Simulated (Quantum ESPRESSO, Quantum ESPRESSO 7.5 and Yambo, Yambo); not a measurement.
**WO3 (Pm-3m): G0W0 with Yambo, start to end**

Wanted: ground state, empty states, screening and self-energy for WO3 (Pm-3m).

Calculated with Quantum ESPRESSO 7.5 and Yambo 5.3.0; PBEsol and many-body steps on it, plane waves.

## (1) Starting point

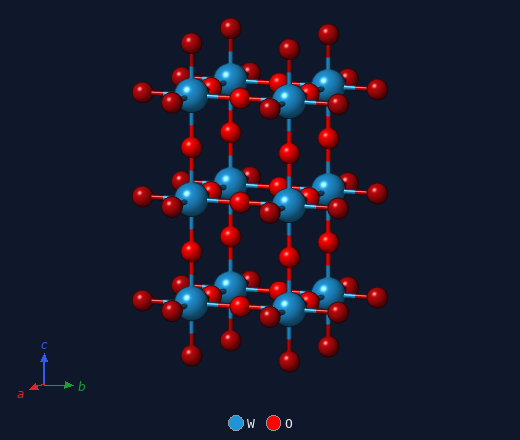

The starting structure, seen slightly off an axis (tungsten blue, oxygen red). 1×1×2 cells are drawn. Some periodic images of atoms are drawn too.

The cell and positions are those that the Materials Project relaxed with its own functionals (PBE, PBE+U or r2SCAN), kept fixed. Spin-orbit coupling is left out unless a step names it.

## (2) Ground state

This step: Quantum ESPRESSO 7.5; DFT, PBEsol, plane waves, norm-conserving pseudopotentials.

The ground-state density comes first.

File pw.in:

```
&control
  calculation = 'scf'
  prefix = 'x'
  outdir = 'o'
  pseudo_dir = 'pseudo'
/
&system
  ibrav = 0
  nat = 4
  ntyp = 2
  ecutwfc = 72.0
  nbnd = 22
  force_symmorphic = .true.
/
&electrons
  conv_thr = 1e-10
  electron_maxstep = 80
  mixing_beta = 0.5
/
ATOMIC_SPECIES
  W 183.84 W.upf
  O 15.999 O.upf
CELL_PARAMETERS angstrom
  3.8062047500 0.0000000000 0.0000000000
  0.0000000000 3.8062047500 0.0000000000
  0.0000000000 0.0000000000 3.8062047500
ATOMIC_POSITIONS crystal
  W 0.0000000000 0.0000000000 0.0000000000
  O 0.0000000000 0.0000000000 0.5000000000
  O 0.0000000000 0.5000000000 0.0000000000
  O 0.5000000000 0.0000000000 0.0000000000
K_POINTS automatic
  6 6 6 0 0 0
```

Run with:

```sh
$ OMP_NUM_THREADS=1 mpirun -n 4 pw.x -nk 4 -in pw.in > pw.out
```

Log:

```text
Program PWSCF v.7.5 starts

     This program is part of the open-source Quantum ESPRESSO suite
     for quantum simulation of materials; please cite
         "P. Giannozzi et al., J. Phys.:Condens. Matter 21 395502 (2009);
         "P. Giannozzi et al., J. Phys.:Condens. Matter 29 465901 (2017);
         "P. Giannozzi et al., J. Chem. Phys. 152 154105 (2020);
     in publications or presentations arising from this work. More details at
     Message from routine setup:
     using ibrav=0 with symmetry is DISCOURAGED, use correct ibrav instead

     G-vector sticks info

     bravais-lattice index     =            0
     lattice parameter (alat)  =       7.1927  a.u.
     unit-cell volume          =     372.1115 (a.u.)^3
     number of atoms/cell      =            4
     number of atomic types    =            2
     number of electrons       =        32.00
     number of Kohn-Sham states=           22
     kinetic-energy cutoff     =      72.0000  Ry
     charge density cutoff     =     288.0000  Ry
     scf convergence threshold =      1.0E-10
     mixing beta               =       0.5000
     number of iterations used =            8  plain     mixing
     Exchange-correlation= PBESOL
                           (   1   4  10   8   0   0   0)

     celldm(1)=   7.192685  celldm(2)=   0.000000  celldm(3)=   0.000000
     celldm(4)=   0.000000  celldm(5)=   0.000000  celldm(6)=   0.000000

     crystal axes: (cart. coord. in units of alat)
               a(1) = (   1.000000   0.000000   0.000000 )
               a(2) = (   0.000000   1.000000   0.000000 )
               a(3) = (   0.000000   0.000000   1.000000 )

     reciprocal axes: (cart. coord. in units 2 pi/alat)
               b(1) = (  1.000000  0.000000  0.000000 )
               b(2) = (  0.000000  1.000000  0.000000 )
               b(3) = (  0.000000  0.000000  1.000000 )
     Pseudo is Norm-conserving + core correction, Zval = 14.0
     Generated using ONCVPSP code by D. R. Hamann
     Using radial grid of 1396 points,  8 beta functions with:
     Pseudo is Norm-conserving + core correction, Zval =  6.0
     Generated using ONCVPSP code by D. R. Hamann
     Using radial grid of  936 points,  5 beta functions with:
     W                14.00   183.84000     W ( 1.00)
     O                 6.00    15.99900     O ( 1.00)

     48 Sym. Ops., with inversion, found

   Cartesian axes

     site n.     atom                  positions (alat units)
         1        W      tau(   1) = (   0.0000000   0.0000000   0.0000000  )
         2        O      tau(   2) = (   0.0000000   0.0000000   0.5000000  )
         3        O      tau(   3) = (   0.0000000   0.5000000   0.0000000  )
         4        O      tau(   4) = (   0.5000000   0.0000000   0.0000000  )

     number of k points=    20
                       cart. coord. in units 2pi/alat
        k(    1) = (   0.0000000   0.0000000   0.0000000), wk =   0.0092593
        k(    2) = (   0.0000000   0.0000000   0.1666667), wk =   0.0555556
        k(    3) = (   0.0000000   0.0000000   0.3333333), wk =   0.0555556
        k(    4) = (   0.0000000   0.0000000  -0.5000000), wk =   0.0277778
        k(    5) = (   0.0000000   0.1666667   0.1666667), wk =   0.1111111
        k(    6) = (   0.0000000   0.1666667   0.3333333), wk =   0.2222222
        k(    7) = (   0.0000000   0.1666667  -0.5000000), wk =   0.1111111
        k(    8) = (   0.0000000   0.3333333   0.3333333), wk =   0.1111111
        k(    9) = (   0.0000000   0.3333333  -0.5000000), wk =   0.1111111
        k(   10) = (   0.0000000  -0.5000000  -0.5000000), wk =   0.0277778
     [... 8 further rows ...]
        k(   19) = (   0.3333333  -0.5000000  -0.5000000), wk =   0.0555556
        k(   20) = (  -0.5000000  -0.5000000  -0.5000000), wk =   0.0092593

     Dense  grid:    30839 G-vectors     FFT dimensions: (  40,  40,  40)

     Initial potential from superposition of free atoms

     starting charge      31.9995, renormalised to      32.0000
     Starting wfcs are   22 randomized atomic wfcs

     per-process dynamical memory:    28.6 Mb

     Self-consistent Calculation

     iteration #  1     ecut=    72.00 Ry     beta= 0.50

     total energy              =    -250.02275180 Ry
     estimated scf accuracy    <       1.76009403 Ry

     iteration #  2     ecut=    72.00 Ry     beta= 0.50

     total energy              =    -250.32144587 Ry
     estimated scf accuracy    <       1.97511353 Ry

     iteration #  3     ecut=    72.00 Ry     beta= 0.50

     total energy              =    -250.71828608 Ry
     estimated scf accuracy    <       0.05598013 Ry

     iteration #  4     ecut=    72.00 Ry     beta= 0.50

     total energy              =    -250.71935153 Ry
     estimated scf accuracy    <       0.01370278 Ry

     iteration #  5     ecut=    72.00 Ry     beta= 0.50

     total energy              =    -250.72283042 Ry
     estimated scf accuracy    <       0.00271810 Ry

     iteration #  6     ecut=    72.00 Ry     beta= 0.50

     total energy              =    -250.72289765 Ry
     estimated scf accuracy    <       0.00029599 Ry

     iteration #  7     ecut=    72.00 Ry     beta= 0.50

     total energy              =    -250.72300602 Ry
     estimated scf accuracy    <       0.00019338 Ry

     iteration #  8     ecut=    72.00 Ry     beta= 0.50

     total energy              =    -250.72302427 Ry
     estimated scf accuracy    <       0.00000840 Ry

     iteration #  9     ecut=    72.00 Ry     beta= 0.50

     total energy              =    -250.72302680 Ry
     estimated scf accuracy    <       0.00000088 Ry

     iteration # 10     ecut=    72.00 Ry     beta= 0.50

     total energy              =    -250.72302692 Ry
     estimated scf accuracy    <       0.00000003 Ry

     iteration # 11     ecut=    72.00 Ry     beta= 0.50

     total energy              =    -250.72302693 Ry
     estimated scf accuracy    <          4.9E-09 Ry

     iteration # 12     ecut=    72.00 Ry     beta= 0.50

     total energy              =    -250.72302693 Ry
     estimated scf accuracy    <          1.7E-10 Ry

     iteration # 13     ecut=    72.00 Ry     beta= 0.50

     End of self-consistent calculation

          k = 0.0000 0.0000 0.0000 (  3887 PWs)   bands (ev):

   -68.8568 -33.0498 -33.0498 -33.0498 -12.3875 -11.5731 -11.5731   2.8090
     2.8090   2.8090   4.7542   4.7542   4.7542   4.8787   4.8787   4.8787
     6.5158   6.5158   6.5158  11.5515  11.5515  12.7084

          k = 0.0000 0.0000 0.1667 (  3831 PWs)   bands (ev):

   -68.8566 -33.0687 -33.0489 -33.0489 -12.2664 -11.5675 -11.3648   1.8901
     2.7600   2.7600   4.0060   4.0060   4.1861   4.6785   4.8421   4.8421
     6.5296   7.6850   7.6850  11.5548  12.7028  13.3061

          k = 0.0000 0.0000 0.3333 (  3824 PWs)   bands (ev):

   -68.8563 -33.1062 -33.0471 -33.0471 -12.1295 -11.5565 -10.7422  -0.1236
     2.5385   2.5385   3.3608   3.3608   3.6426   4.5305   4.8510   4.8510
     6.5575   9.2938   9.2938  11.5614  13.8300  14.9115

          k = 0.0000 0.0000-0.5000 (  3868 PWs)   bands (ev):

     [... further k-points ...]

     highest occupied, lowest unoccupied level (ev):     5.9304    6.5158

!    total energy              =    -250.72302693 Ry
     estimated scf accuracy    <          3.3E-11 Ry

     The total energy is the sum of the following terms:
     one-electron contribution =    -122.64058618 Ry
     hartree contribution      =      73.45042987 Ry
     xc contribution           =     -57.39851317 Ry
     ewald contribution        =    -144.13435746 Ry

     convergence has been achieved in  13 iterations

     XML data file, charge density, pseudopotentials, collected wavefunctions

=------------------------------------------------------------------------------=
   JOB DONE.
=------------------------------------------------------------------------------=
```

The job ended after 8.3 s (4 MPI ranks of Arm Neoverse V1, shared host; peak memory 0.28 GiB).

Numbers from this step:

```
total energy               : -3411.2606 eV
gap                        : 0.5854 eV
k of the valence top       : -0.5, -0.5, -0.5
k of the conduction bottom : 0, 0, 0
least direct gap           : 1.637 eV
```

The gap is indirect, with the least direct gap 1.05 eV higher.

## (3) Bands along the symmetry lines

The cheap functional maps the bands first; the places of the edges decide which points the dearer methods must see.

File pw.in:

```
&control
  calculation = 'bands'
  prefix = 'x'
  outdir = 'o'
  pseudo_dir = 'pseudo'
/
&system
  ibrav = 0
  nat = 4
  ntyp = 2
  ecutwfc = 72.0
  nbnd = 22
  force_symmorphic = .true.
/
&electrons
  conv_thr = 1e-9
  electron_maxstep = 80
  diago_full_acc = .true.
  diago_thr_init = 5e-6
/
ATOMIC_SPECIES
  W 183.84 W.upf
  O 15.999 O.upf
CELL_PARAMETERS angstrom
  3.8062047500 0.0000000000 0.0000000000
  0.0000000000 3.8062047500 0.0000000000
  0.0000000000 0.0000000000 3.8062047500
ATOMIC_POSITIONS crystal
  W 0.0000000000 0.0000000000 0.0000000000
  O 0.0000000000 0.0000000000 0.5000000000
  O 0.0000000000 0.5000000000 0.0000000000
  O 0.5000000000 0.0000000000 0.0000000000
K_POINTS crystal
  50
  0.00000000 0.00000000 0.00000000 1
  0.00000000 0.06250000 0.00000000 1
  0.00000000 0.12500000 0.00000000 1
  0.00000000 0.18750000 0.00000000 1
  0.00000000 0.25000000 0.00000000 1
  0.00000000 0.31250000 0.00000000 1
  0.00000000 0.37500000 0.00000000 1
  0.00000000 0.43750000 0.00000000 1
  0.00000000 0.50000000 0.00000000 1
  0.06250000 0.50000000 0.00000000 1
  0.12500000 0.50000000 0.00000000 1
  0.18750000 0.50000000 0.00000000 1
  0.25000000 0.50000000 0.00000000 1
  0.31250000 0.50000000 0.00000000 1
  0.37500000 0.50000000 0.00000000 1
  0.43750000 0.50000000 0.00000000 1
  0.50000000 0.50000000 0.00000000 1
  0.43750000 0.43750000 0.00000000 1
  0.37500000 0.37500000 0.00000000 1
  0.31250000 0.31250000 0.00000000 1
  0.25000000 0.25000000 0.00000000 1
  0.18750000 0.18750000 0.00000000 1
  0.12500000 0.12500000 0.00000000 1
  0.06250000 0.06250000 0.00000000 1
  0.00000000 0.00000000 0.00000000 1
  0.06250000 0.06250000 0.06250000 1
  0.12500000 0.12500000 0.12500000 1
  0.18750000 0.18750000 0.18750000 1
  0.25000000 0.25000000 0.25000000 1
  0.31250000 0.31250000 0.31250000 1
  0.37500000 0.37500000 0.37500000 1
  0.43750000 0.43750000 0.43750000 1
  0.50000000 0.50000000 0.50000000 1
  0.43750000 0.50000000 0.43750000 1
  0.37500000 0.50000000 0.37500000 1
  0.31250000 0.50000000 0.31250000 1
  0.25000000 0.50000000 0.25000000 1
  0.18750000 0.50000000 0.18750000 1
  0.12500000 0.50000000 0.12500000 1
  0.06250000 0.50000000 0.06250000 1
  0.00000000 0.50000000 0.00000000 1
  0.50000000 0.50000000 0.50000000 1
  0.50000000 0.50000000 0.43750000 1
  0.50000000 0.50000000 0.37500000 1
  0.50000000 0.50000000 0.31250000 1
  0.50000000 0.50000000 0.25000000 1
  0.50000000 0.50000000 0.18750000 1
  0.50000000 0.50000000 0.12500000 1
  0.50000000 0.50000000 0.06250000 1
  0.50000000 0.50000000 0.00000000 1
```

Log:

```text
[banner, memory and clock lines left out]
Program PWSCF v.7.5 starts

     Atomic positions and unit cell read from directory:
     o/x.save/

     Message from routine setup:
     using ibrav=0 with symmetry is DISCOURAGED, use correct ibrav instead

     G-vector sticks info

     bravais-lattice index     =            0
     lattice parameter (alat)  =       7.1927  a.u.
     unit-cell volume          =     372.1115 (a.u.)^3
     number of atoms/cell      =            4
     number of atomic types    =            2
     number of electrons       =        32.00
     number of Kohn-Sham states=           22
     kinetic-energy cutoff     =      72.0000  Ry
     charge density cutoff     =     288.0000  Ry
     Exchange-correlation= PBESOL
                           (   1   4  10   8   0   0   0)

     celldm(1)=   7.192685  celldm(2)=   0.000000  celldm(3)=   0.000000
     celldm(4)=   0.000000  celldm(5)=   0.000000  celldm(6)=   0.000000

     crystal axes: (cart. coord. in units of alat)
               a(1) = (   1.000000   0.000000   0.000000 )
               a(2) = (   0.000000   1.000000   0.000000 )
               a(3) = (   0.000000   0.000000   1.000000 )

     reciprocal axes: (cart. coord. in units 2 pi/alat)
               b(1) = (  1.000000  0.000000  0.000000 )
               b(2) = (  0.000000  1.000000  0.000000 )
               b(3) = (  0.000000  0.000000  1.000000 )
     Pseudo is Norm-conserving + core correction, Zval = 14.0
     Generated using ONCVPSP code by D. R. Hamann
     Using radial grid of 1396 points,  8 beta functions with:
     Pseudo is Norm-conserving + core correction, Zval =  6.0
     Generated using ONCVPSP code by D. R. Hamann
     Using radial grid of  936 points,  5 beta functions with:
     W                14.00   183.84000     W ( 1.00)
     O                 6.00    15.99900     O ( 1.00)

     48 Sym. Ops., with inversion, found

   Cartesian axes

     site n.     atom                  positions (alat units)
         1        W      tau(   1) = (   0.0000000   0.0000000   0.0000000  )
         2        O      tau(   2) = (   0.0000000   0.0000000   0.5000000  )
         3        O      tau(   3) = (   0.0000000   0.5000000   0.0000000  )
         4        O      tau(   4) = (   0.5000000   0.0000000   0.0000000  )

     number of k points=    50
                       cart. coord. in units 2pi/alat
        k(    1) = (   0.0000000   0.0000000   0.0000000), wk =   0.0400000
        k(    2) = (   0.0000000   0.0625000   0.0000000), wk =   0.0400000
        k(    3) = (   0.0000000   0.1250000   0.0000000), wk =   0.0400000
[...]
[... 38 further rows ...]
        k(   49) = (   0.5000000   0.5000000   0.0625000), wk =   0.0400000
        k(   50) = (   0.5000000   0.5000000   0.0000000), wk =   0.0400000

     Dense  grid:    30839 G-vectors     FFT dimensions: (  40,  40,  40)

     The potential is recalculated from file :
     o/x.save/charge-density

     Starting wfcs are   22 randomized atomic wfcs

     Band Structure Calculation

     End of band structure calculation

          k = 0.0000 0.0000 0.0000 (  3887 PWs)   bands (ev):

   -68.8568 -33.0498 -33.0498 -33.0498 -12.3874 -11.5730 -11.5730   2.8090
     2.8090   2.8090   4.7542   4.7542   4.7542   4.8787   4.8787   4.8787
     6.5158   6.5158   6.5158  11.5515  11.5515  12.7084

          k = 0.0000 0.0625 0.0000 (  3847 PWs)   bands (ev):

   -68.8568 -33.0527 -33.0497 -33.0497 -12.3661 -11.5722 -11.5459   2.6846
[...]
6.5179   6.7494   6.7494  11.5520  11.7777  12.7808

          k = 0.0000 0.1250 0.0000 (  3835 PWs)   bands (ev):

[...]
6.5239   7.2734   7.2734  11.5534  12.3195  13.0177

[...]
k = 0.5000 0.5000 0.0625 (  3848 PWs)   bands (ev):

[...]
10.0817  10.0817  11.4187  13.2777  16.6025  18.4645

          k = 0.5000 0.5000 0.0000 (  3836 PWs)   bands (ev):

   -68.8557 -33.1210 -33.1210 -33.0428 -11.7979 -10.2887 -10.2887  -1.2452
    -0.9355   0.4246   2.4155   2.4155   3.6802   4.0160   4.0160   5.9189
    10.0501  10.0501  11.4179  13.0154  16.6857  18.4640

     XML data file, pseudopotentials, collected wavefunctions
```

Run time: 5.2 s. Hardware: 4 MPI ranks; peak memory 0.24 GiB.

This step gave:

```
gap                        : 0.5853 eV
k of the valence top       : 0.5, 0.5, 0.5
k of the conduction bottom : 0, 0, 0
least direct gap           : 1.637 eV
```

The gap is 0.585 eV, as in the run before at this level.

The electronic bands at the labelled points (eV, zero at the top of the highest filled band):

```
    point  band 13  band 14  band 15  band 16  band 17  band 18  band 19  band 20
        Γ    -1.18    -1.05    -1.05    -1.05     0.59     0.59     0.59     5.62
        X    -2.46    -1.47    -1.07    -1.07     0.64     4.10     4.10     5.63
        M    -2.25    -1.91    -1.91    -0.01     4.12     4.12     5.49     7.08
        Γ    -1.18    -1.05    -1.05    -1.05     0.59     0.59     0.59     5.62
        R    -5.41     0.00     0.00     0.00     5.51     5.51     5.51     9.14
        X    -2.46    -1.47    -1.07    -1.07     0.64     4.10     4.10     5.63
jump to R    -5.41     0.00     0.00     0.00     5.51     5.51     5.51     9.14
        M    -2.25    -1.91    -1.91    -0.01     4.12     4.12     5.49     7.08
```

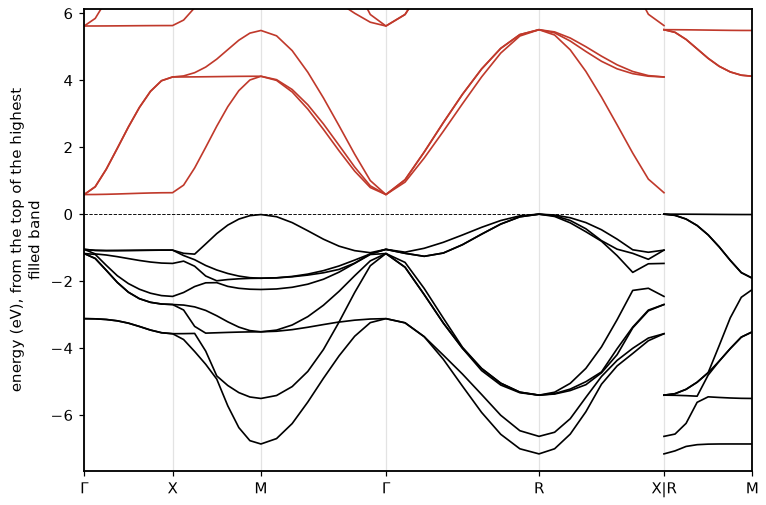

Electronic bands along the path; lines of filled and empty bands in two colours.

[end of part 1 of 3]

[Paths, hosts, dates, memory and timing lines, banners, echoed tables and standing remarks are left out of the program output.]

[Logs are printed without paths, hosts, clocks, repeated set-up lines and the standing remarks that a program may print on its own settings, such as how far it seeks lower states.]

[Runs of the session that timed out or met a known fault of the program may be left out.]

[Hosts, paths, dates, database ids (printed as entryN), source tags and the programs' standing remarks are cut or masked in the printed files.]
